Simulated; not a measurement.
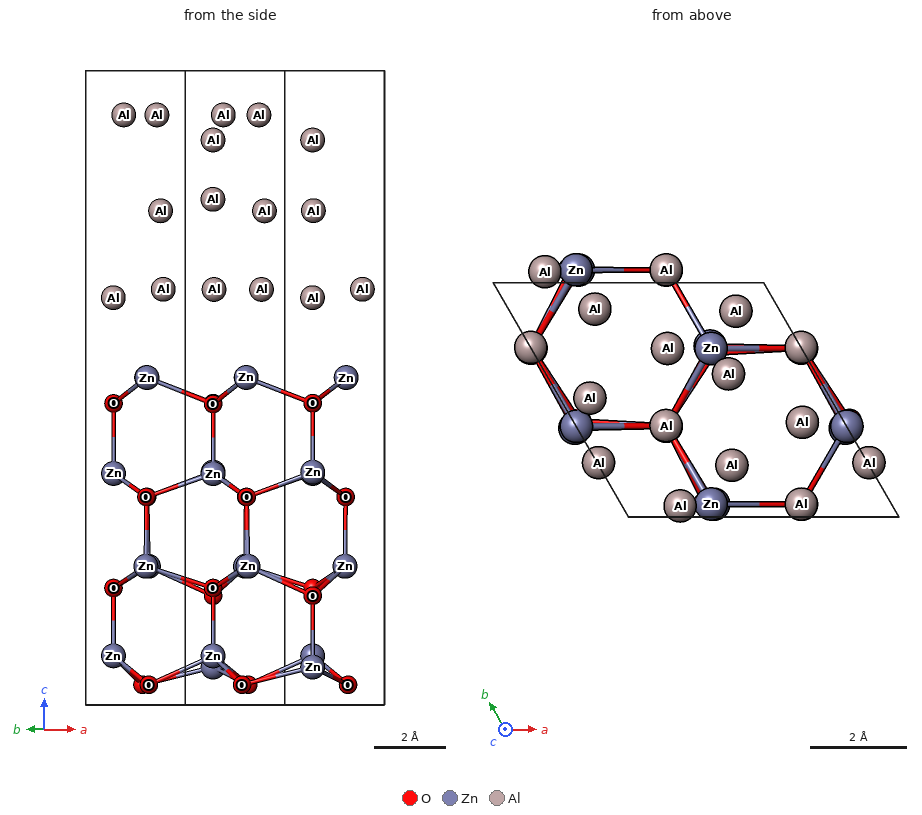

A ball-and-stick picture of a periodic stack of two materials, seen from the side and from above; the box is the simulation cell in a reduced setting, and 1×1 cells are drawn in the plane (a layer on the cell's face shows at both ends).

What are the two materials, and along which planes are they stacked?

Answer. ZnO (0 0 1) (P6_3mc, 24 atoms) and Al (1 1 1) (Fm-3m, 12 atoms).

Give the in-plane cell and the period of the stack.

Answer. The in-plane vectors are 5.68 and 5.68 Å long, those of ZnO, to which Al is strained; the stack repeats after 18.1 Å.

The atoms and the stacking vector were relaxed with DFT PBE, scalar-relativistic, plane waves, PAW, the in-plane cell held. The two parents, named as they started, are listed structures, not always the stable forms, and thin layers can change their stacking on relaxation.

Timing: the PBE cell relaxation behind this (36 atoms in its input) took 48 min of wall time on 4 threads of AMD EPYC 7R43 (Zen 3), with a peak memory of 3.8 GiB. The host was shared, so the time is rough. The program was a development build.
